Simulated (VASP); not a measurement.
# The band structure of CuI, by element

Marshite (CuI) in the cubic space group F4̄3m; a = 6.063 Å. A TB-mBJ calculation with spin–orbit coupling by VASP (6 × 6 × 6 k-points). The size of the dots shows how much of each state lies on each element, as shares of the weight projected on atoms.

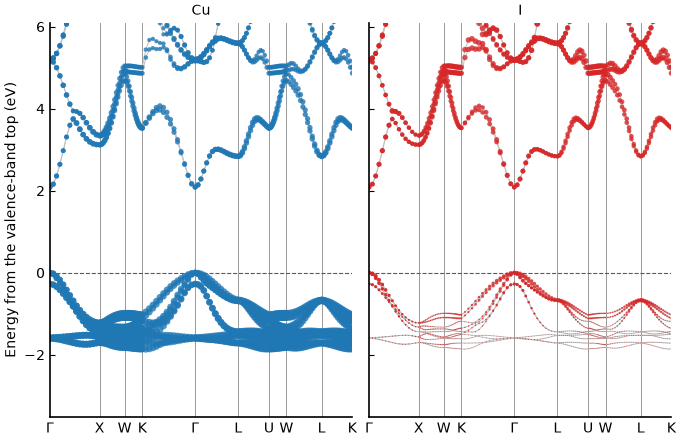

At the valence-band top, at Γ, 71 % of the weight lies on Cu and 29 % on I. At the conduction-band bottom, at Γ, 55 % of the weight lies on Cu and 45 % on I. Both band edges lie at Γ on this path. The smallest gap on the path, 2.09 eV, is a vertical one to within 0.01 eV.

Cost of the run (VASP, SCF and bands, TB-mBJ, spin-orbit, CuI, 2 atoms, k-mesh 6×6×6, cutoff 400 eV): 89 s of wall time on 4 MPI ranks of Intel Xeon 6975P-C (Granite Rapids), shared host.
